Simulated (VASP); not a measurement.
# Density of states of AgAuTe₄

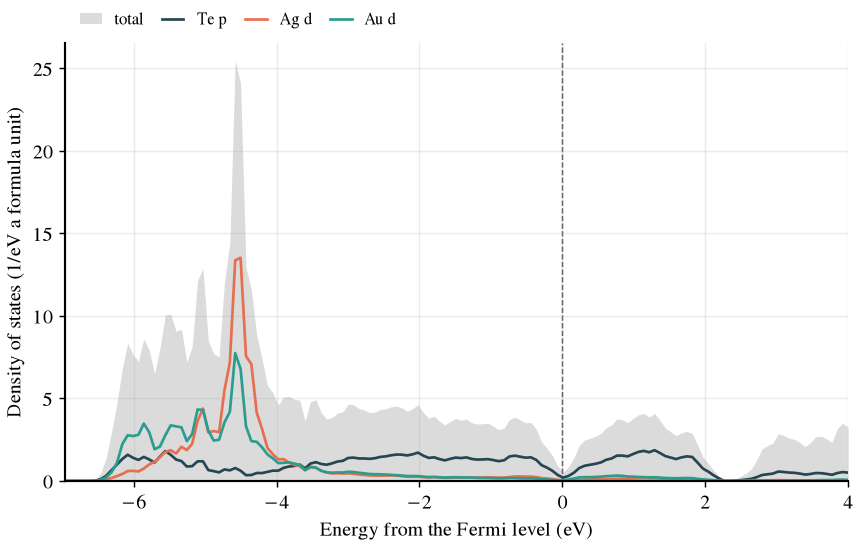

AgAuTe₄, monoclinic, space group P2/c (No. 13); a = 8.842 Å, b = 4.307 Å, c = 10.174 Å and β = 124.7°. Computed with PBEsol in VASP (5 × 8 × 4 k-points). Zero is the Fermi level.

The density of states at the Fermi level is 0.52 per eV and formula unit. That is little: over the 2 eV below, the mean is 3.3, so the Fermi level sits in a dip. Free of electron–phonon enhancement, the electronic heat capacity that goes with it has γ = 1.2 mJ/(mol K²). From about −6.5 eV up to zero the filled states follow one another without a break and hold 38 electrons a formula unit. The uppermost eV alone is mainly Te p (about 40 %). The run's other about 7.8 electrons a formula unit lie deeper. Shares are parts of the total, and like the curves by orbital they count only what lies inside spheres round the atoms. Spin–orbit coupling is left out; with Au and Te in the crystal it would split and shift some of these bands. AgAuTe₄ is reported in other crystal structures too.

Run time: 2.5 min on 8 MPI ranks of Intel Xeon 6975P-C (Granite Rapids), shared host (VASP, SCF and DOS, PBEsol, AgTe4Au, 12 atoms, k-mesh 5×8×4, cutoff 400 eV).
